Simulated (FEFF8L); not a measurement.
# Fine structure above the Tl L₃ edge of TlBiSe₂ at several temperatures

TlBiSe₂ (space group R3̄m, No. 166), with a = 4.282 Å and c = 22.755 Å. The EXAFS of the Tl atoms was computed with FEFF from the structure: scattering paths within 6.5 Å, amplitude factor 1. Left: the oscillations, weighted by k². Right: the size of their Fourier transform over k from 3 to 12.5 1/Å. The nearest neighbours are six Se at 3.28 Å, six Tl at 4.28 Å, six Bi at 4.53 Å and eight Se at 5.39 to 5.43 Å.

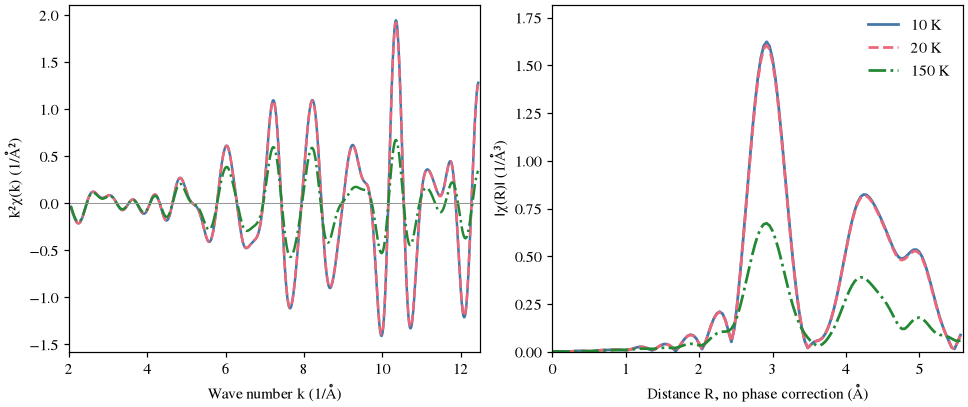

From 10 to 150 K the oscillations between 8 and 12 1/Å shrink to 38 % of their size, and the transform's peak at 2.92 Å, the highest at 10 K, to 41 %. The thermal motion of the atoms smears the distances, which damps the signal more the larger k is. Its size comes from a correlated Debye model with an assumed Debye temperature of 170 K, not from measured or computed vibrations. As all pairs share one Debye temperature, stiff bonds come out too soft and soft ones too stiff. The atoms keep the same mean places at all temperatures: expansion and changes of structure are left out. The cell is a computed one, so distances may differ a little from measured ones.

What the underlying runs cost (FEFF8L, TlBiSe2, core hole full), all on 1 thread of Arm Neoverse V2, shared host:

| run | runs | wall time |
| --- | --- | --- |
| EXAFS paths | 1 | 0.84 s |
| EXAFS from stored paths | 2 | 0.04 s each |

Each time is that of one step. Some steps read the files of earlier runs, which need not all be listed here.
